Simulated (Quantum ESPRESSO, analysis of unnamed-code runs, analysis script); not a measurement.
## AlN (P6_3mc):Mg_Al, transition levels from a 72-atom cell (Quantum ESPRESSO)

At which Fermi levels does Mg_Al in AlN (P6_3mc) change its charge? Model: a cell of 72 host atoms with 1 Al taken out and 1 Mg put in.

Calculated with Quantum ESPRESSO 7.5; Quantum ESPRESSO plane-wave DFT, PBEsol, GBRV 1.5 PBEsol potentials.

## 1. The starting structure

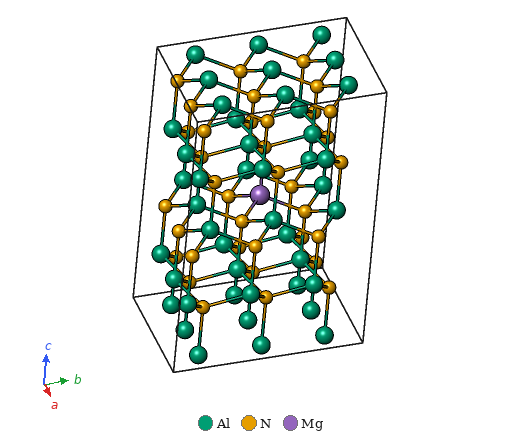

The starting structure, seen slightly off an axis (aluminium teal, nitrogen orange, magnesium purple). Some periodic images of atoms are drawn too.

The cell holds 72 atoms: 35 Al, 36 N and 1 Mg. Its edges and angles: a = 9.345 Å, b = 9.345 Å, c = 9.978 Å, α = 90.0°, β = 90.0°, γ = 120.0°. It derives from AlN (space group P6_3mc). Nearest the centre at fractional (0.444, 0.556, 0.500): Mg34 at 0.00 Å, N11 at 1.89 Å, N43 at 1.89 Å, N35 at 1.89 Å, N40 at 1.90 Å, Al9 at 3.08 Å, Al13 at 3.08 Å, Al41 at 3.08 Å.

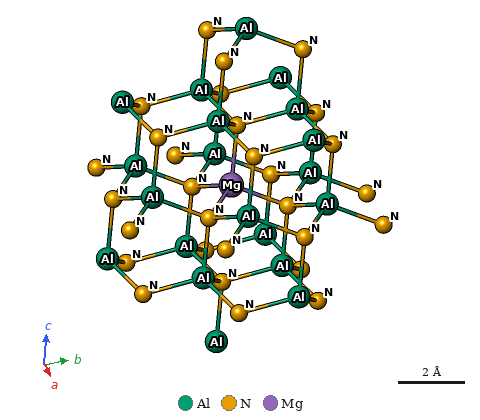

The atoms within 5 Å of the centre.

Structure file:

```xyz
72
Lattice="9.3450 0.0000 0.0000 -4.6725 8.0930 0.0000 0.0000 0.0000 9.9778" Properties=species:S:1:pos:R:3 pbc="T T T"
Al    1.5575    0.8992    2.4901
Al    0.0000    1.7984    4.9845
N     1.5575    0.8992    4.3946
N     0.0000    1.7984    1.9002
Al    1.5575    0.8992    7.4790
Al    0.0000    1.7984    9.9734
N     1.5575    0.8992    9.3835
N     0.0000    1.7984    6.8891
Al    0.0000    3.5969    2.4901
Al   -1.5575    4.4961    4.9845
N     0.0000    3.5969    4.3946
N    -1.5575    4.4961    1.9002
Al    0.0000    3.5969    7.4790
Al   -1.5575    4.4961    9.9734
N     0.0000    3.5969    9.3835
N    -1.5575    4.4961    6.8891
Al   -1.5575    6.2945    2.4901
Al   -3.1150    7.1938    4.9845
N    -1.5575    6.2945    4.3946
N    -3.1150    7.1938    1.9002
Al   -1.5575    6.2945    7.4790
Al   -3.1150    7.1938    9.9734
N    -1.5575    6.2945    9.3835
N    -3.1150    7.1938    6.8891
Al    4.6725    0.8992    2.4901
Al    3.1150    1.7984    4.9845
N     4.6725    0.8992    4.3946
N     3.1150    1.7984    1.9002
Al    4.6725    0.8992    7.4790
Al    3.1150    1.7984    9.9734
N     4.6725    0.8992    9.3835
N     3.1150    1.7984    6.8891
Al    3.1150    3.5969    2.4901
Mg    1.5575    4.4961    4.9845
N     3.1150    3.5969    4.3946
N     1.5575    4.4961    1.9002
Al    3.1150    3.5969    7.4790
Al    1.5575    4.4961    9.9734
N     3.1150    3.5969    9.3835
N     1.5575    4.4961    6.8891
Al    1.5575    6.2945    2.4901
Al    0.0000    7.1938    4.9845
N     1.5575    6.2945    4.3946
N     0.0000    7.1938    1.9002
Al    1.5575    6.2945    7.4790
Al    0.0000    7.1938    9.9734
N     1.5575    6.2945    9.3835
N     0.0000    7.1938    6.8891
Al    7.7875    0.8992    2.4901
Al    6.2300    1.7984    4.9845
N     7.7875    0.8992    4.3946
N     6.2300    1.7984    1.9002
Al    7.7875    0.8992    7.4790
Al    6.2300    1.7984    9.9734
N     7.7875    0.8992    9.3835
N     6.2300    1.7984    6.8891
Al    6.2300    3.5969    2.4901
Al    4.6725    4.4961    4.9845
N     6.2300    3.5969    4.3946
N     4.6725    4.4961    1.9002
Al    6.2300    3.5969    7.4790
Al    4.6725    4.4961    9.9734
N     6.2300    3.5969    9.3835
N     4.6725    4.4961    6.8891
Al    4.6725    6.2945    2.4901
Al    3.1150    7.1938    4.9845
N     4.6725    6.2945    4.3946
N     3.1150    7.1938    1.9002
Al    4.6725    6.2945    7.4790
Al    3.1150    7.1938    9.9734
N     4.6725    6.2945    9.3835
N     3.1150    7.1938    6.8891
```

The host's dielectric constants go in as inputs: (4.51, 4.51, 4.73) along x, y and z for the electrons alone, (8.19, 8.19, 9.69) along x, y and z with the ions, from a response run on this crystal (DFPT, PBEsol, ph.x of Quantum ESPRESSO) at that run's own cell.

The cell's shortest repeat is 9.3 Å.

## 2. Quantum ESPRESSO: the charge states

Each charge needs its own total energy at its own relaxed structure. These runs start from structures relaxed at a lower cutoff in the same cell. A uniform background keeps charged cells neutral.

Method: Quantum ESPRESSO plane-wave DFT, PBEsol, GBRV 1.5 PBEsol potentials. One state in full; the table below says how the others differ.

pw.in

```
&CONTROL
  calculation = 'relax'
  prefix = 'pwscf'
  outdir = './tmp'
  pseudo_dir = './pseudo'
  tprnfor = .true.
  disk_io = 'low'
  nstep = 70
  forc_conv_thr = 0.00097
  etot_conv_thr = 0.0001
/
&SYSTEM
  ibrav = 0
  nat = 72
  ntyp = 3
  ecutwfc = 40
  ecutrho = 324
  nbnd = 152
  occupations = 'fixed'
  tot_charge = -1
  nosym = .true.
/
&ELECTRONS
  conv_thr = 7d-08
  electron_maxstep = 100
  mixing_beta = 0.5
/
&IONS
  ion_dynamics = 'bfgs'
/
ATOMIC_SPECIES
Al    26.9815 al_pbesol_v1.uspp.F.UPF
N     14.0070 n_pbesol_v1.2.uspp.F.UPF
Mg    24.3050 mg_pbesol_v1.4.uspp.F.UPF
CELL_PARAMETERS angstrom
   9.3449669907   -0.0000000009    0.0000000000
  -4.6724836458    8.0929788935    0.0000000000
   0.0000000000    0.0000000000    9.9778323650
ATOMIC_POSITIONS crystal
Al     0.2220533972    0.1113675893    0.2501924110
Al     0.1103092836    0.2236277593    0.4992544738
[... 6 atom lines left out ...]
Al     0.2202524751    0.4436077845    0.2502579805
[... 1 atom line left out ...]
N      0.2068651859    0.4375707127    0.4362326104
[... 1 atom line left out ...]
Al     0.2231728726    0.4453773172    0.7510468417
[... 19 atom lines left out ...]
Al     0.5558539385    0.4432665735    0.2502518245
Mg     0.4444002043    0.5558742871    0.4984553337
N      0.5623909303    0.4376263023    0.4363414065
N      0.4441779439    0.5549521741    0.1903494581
Al     0.5551880243    0.4450322042    0.7509932916
[... 2 atom lines left out ...]
N      0.4447533393    0.5557339397    0.7040091367
Al     0.5557467570    0.7788730902    0.2502770879
[... 1 atom line left out ...]
N      0.5627337761    0.7931950743    0.4362106218
[... 1 atom line left out ...]
Al     0.5552022521    0.7773226727    0.7510184615
[... 26 atom lines left out ...]
N      0.7781397661    0.8893625314    0.6908970371
K_POINTS crystal
1
0.25 0.25 0.25 1.0
```

pp_potential.in

```
&INPUTPP
  prefix = 'pwscf'
  outdir = './tmp'
  filplot = 'potential.dat'
  plot_num = 11
/
&PLOT
  nfile = 1
  filepp(1) = 'potential.dat'
  iflag = 3
  output_format = 6
  fileout = 'potential.cube'
/
```

Launch:

```console
OMP_NUM_THREADS=1 mpirun -n 4 pw.x -in pw.in > pw.out
OMP_NUM_THREADS=1 mpirun -n 4 pp.x -in pp_potential.in > pp_potential.out
```

The program printed:

```text
[shortened: banners, details of potentials and solvers, and blank lines are left out]
     one sub-group per band group will be used
     scalapack distributed-memory algorithm (size of sub-group:  2*  2 procs)
     bravais-lattice index     =            0
     lattice parameter (alat)  =      17.6594  a.u.
     unit-cell volume          =    5092.3587 (a.u.)^3
     number of atoms/cell      =           72
     number of atomic types    =            3
     number of electrons       =       296.00
     number of Kohn-Sham states=          152
     kinetic-energy cutoff     =      40.0000  Ry
     charge density cutoff     =     324.0000  Ry
     scf convergence threshold =      7.0E-08
     mixing beta               =       0.5000
     number of iterations used =            8  plain     mixing
     energy convergence thresh.=      1.0E-04
     force convergence thresh. =      9.7E-04
     Exchange-correlation= SLA  PW   PSX  PSC
                           (   1   4  10   8   0   0   0)
     nstep                     =           70
     crystal axes: (cart. coord. in units of alat)
               a(1) = (   1.000000  -0.000000   0.000000 )
               a(2) = (  -0.500000   0.866025   0.000000 )
               a(3) = (   0.000000   0.000000   1.067723 )
     PseudoPot. # 1 for Al read from file:
     al_pbesol_v1.uspp.F.UPF
     Pseudo is Ultrasoft + core correction, Zval =  3.0
[...]
PseudoPot. # 2 for N  read from file:
     n_pbesol_v1.2.uspp.F.UPF
     Pseudo is Ultrasoft + core correction, Zval =  5.0
     PseudoPot. # 3 for Mg read from file:
     mg_pbesol_v1.4.uspp.F.UPF
     Pseudo is Ultrasoft, Zval = 10.0
[...]
k = 0.2500 0.4330 0.2341 ( 21770 PWs)   bands (ev):
   -64.6044 -31.6026 -31.5968 -31.5937  -7.9144  -7.6168  -7.5322  -7.4387
[...]
highest occupied, lowest unoccupied level (ev):     7.0195   12.1002
!    total energy              =   -1088.73477993 Ry
     estimated scf accuracy    <       0.00000004 Ry
[...]
convergence has been achieved in  13 iterations
     Forces acting on atoms (cartesian axes, Ry/au):
     atom    1 type  1   force =     0.00001229   -0.00018411    0.00018721
[...]
Total force =     0.006982     Total SCF correction =     0.000179
[...]
number of scf cycles    =   1
     number of bfgs steps    =   0
     energy             new  =   -1088.7347799343 Ry
     new trust radius        =       0.0027669387 bohr
[...]
ATOMIC_POSITIONS (crystal)
Al               0.2220480741        0.1113555510        0.2502023397
[...]
Self-consistent Calculation
[...]
k = 0.2500 0.4330 0.2341 ( 21770 PWs)   bands (ev):
   -64.5863 -31.5848 -31.5792 -31.5762  -7.9140  -7.6164  -7.5325  -7.4382
[...]
highest occupied, lowest unoccupied level (ev):     7.0181   12.0998
!    total energy              =   -1088.73485550 Ry
[...]
convergence has been achieved in   6 iterations
     Forces acting on atoms (cartesian axes, Ry/au):
     atom    1 type  1   force =     0.00004707    0.00003006    0.00008062
[...]
Total force =     0.003274     Total SCF correction =     0.000041
[...]
bfgs converged in   3 scf cycles and   2 bfgs steps
[...]
End of BFGS Geometry Optimization
     Final energy             =   -1088.7348554977 Ry
[...]
ATOMIC_POSITIONS (crystal)
Al               0.2220462364        0.1113474681        0.2502162843
[...]
JOB DONE.
```

Elapsed: 2.8 min, on 4 MPI ranks of Arm Neoverse V1, shared host; peak memory 2.2 GiB.

The runs, on 4 MPI ranks of Arm Neoverse V1, shared host:

```tsv
charge	moment held (μB)	k-points	occupations	outcome	force calls	largest force component (eV/Å)	time
−1	no spin	one point at (¼, ¼, ¼)	fixed	converged	3	0.021	2.8 min
0	1	one point at (¼, ¼, ¼)	fixed	converged	3	0.023	7.3 min
```

## 3. Corrections and levels

A charged cell interacts with its periodic copies and the background. The energy of a point charge, screened by the host's static dielectric constant, removes the leading part. The potential at far atoms (Gaussian weight of 0.7 Å), less the host's and less the model's, gives a shift, which enters times the charge.

The host is the defect-free supercell at the same k-points; band edges come from the unit cell, dense mesh. Chemical potentials: Al (fcc), Mg (hcp) and N (N2 molecule), in the same program.

Quantum ESPRESSO, by state, in eV:

```tsv
charge	moment (μB)	energy over the host, electrons at the valence top	point-charge term	shift at far sites	its spread	correction
−1	0	-1608.13	0.261	0.005	0.019	0.256
0	1	-1608.10	0.000	-0.054	0.030	0.000
```

Potentials at atomic sites for charge −1, some of the atoms:

```tsv
atom	distance from the model charge, at the starting site (Å)	potential less the host's (eV)	point-charge model (eV)
N35	2.009	0.516	0.309
Al33	3.076	0.106	0.070
N36	3.086	0.187	0.087
Al42	3.117	0.102	0.051
N16	3.654	-0.021	-0.009
N72	3.656	-0.022	-0.010
Al17	4.376	-0.078	-0.064
N12	4.399	-0.043	-0.065
N15	4.778	-0.063	-0.063
Al49	5.363	-0.064	-0.086
Al53	5.369	-0.106	-0.086
N23	5.684	-0.112	-0.112
Al70	5.881	-0.111	-0.104
N20	6.212	-0.081	-0.110
Al54	7.345	-0.141	-0.130
```

Levels between the charges obtained, the lowest state of each, in eV from the valence top:

```tsv
level	corrected	uncorrected
(0/−1)	0.226	-0.030
```

Limit set by the element alone; other compounds of these elements are not counted. Chemical potentials from the elements' reference states: Al 0.00 eV, N -2.98 eV, Mg 0.00 eV. Formation energies (Al-rich), with the Fermi level at the valence top and at the conduction bottom (gap 4.08 eV):

```tsv
charge	at valence top (eV)	at conduction bottom (eV)	correction included (eV)
0	3.52	3.52	0.00
−1	3.75	-0.33	0.26
```

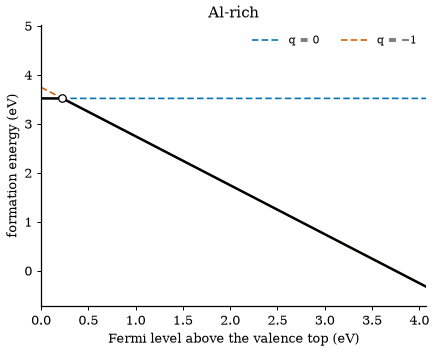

Formation energy against Fermi level; the thick line follows the lowest charge state and circles mark the transition levels.

Limit set by the element alone; other compounds of these elements are not counted. Chemical potentials from the elements' reference states: N 0.00 eV, Al -2.98 eV, Mg 0.00 eV. Formation energies (N-rich), with the Fermi level at the valence top and at the conduction bottom (gap 4.08 eV):

```tsv
charge	at valence top (eV)	at conduction bottom (eV)	correction included (eV)
0	0.54	0.54	0.00
−1	0.76	-3.31	0.26
```

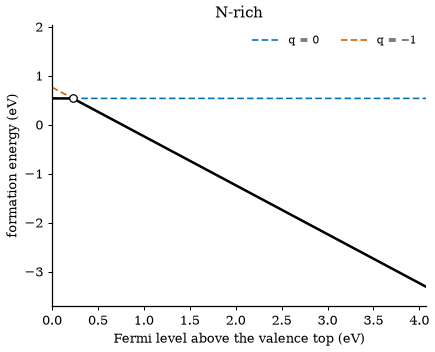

Formation energy against Fermi level; the thick line follows the lowest charge state and circles mark the transition levels.

## 4. Results

```
gap of the host                                                                                             : 4.08 eV
formation energy at charge minus 1, Fermi level at the valence top, the exchanged atoms from their elements : 3.75 eV
```

What this shows: With Quantum ESPRESSO, Mg_Al has (0/−1) at 0.23 eV from the valence top, in doubt (see the remarks), in a gap of 4.08 eV (charges −1 to 0 were run). The largest correction, 0.256 eV at charge −1, is 0.261 eV from the point charge and -0.005 eV from the shift. (0/−1) stands at 0.23 eV corrected and at 0.02 eV with the shift of the neutral cell alone; the second value is within 0.25 eV of a band edge or past it. The correction assumes a bound carrier. At this k-point the host supercell misses the unit cell's energy on a dense mesh by 0.016 eV an atom, so the levels may move on a mesh. At charge 0 the lowest empty level stands within 0.1 eV of the host's valence top or under it, so that hole isn't clearly bound. Under Al-rich conditions the lowest formation energy of the charges run is negative for Fermi levels from 3.75 to 4.08 eV. Under N-rich conditions the lowest formation energy of the charges run is negative for Fermi levels from 0.77 to 4.08 eV. The foreign element is taken from its own standard phase; compounds that it forms with the host's elements would lower its chemical potential, for oxides and fluorides by several eV, and raise these energies as much. Where the chemical potentials rest on the N2 molecule, as in the limit rich in that element, it is taken at 0 K, with no correction of the binding and no zero-point energy. What this leaves open: one k-point off the zone centre stands for the whole zone; PBEsol makes the gap too small and tends to spread out bound carriers.

[Logs are printed without paths, hosts, clocks, repeated set-up lines and the standing remarks that a program may print on its own settings, such as how far it seeks lower states.]

[Hosts, paths, dates, database ids (printed as entryN), source tags and the programs' standing remarks are cut or masked in the printed files.]

[Where a table of states has a column of steps, it counts the stored structures, which are thinned; the runs took as many ionic steps or more.]

[For some hosts the program warned that the k-mesh of the response run may be too coarse for force constants and the static dielectric constant; such warnings are not shown here.]
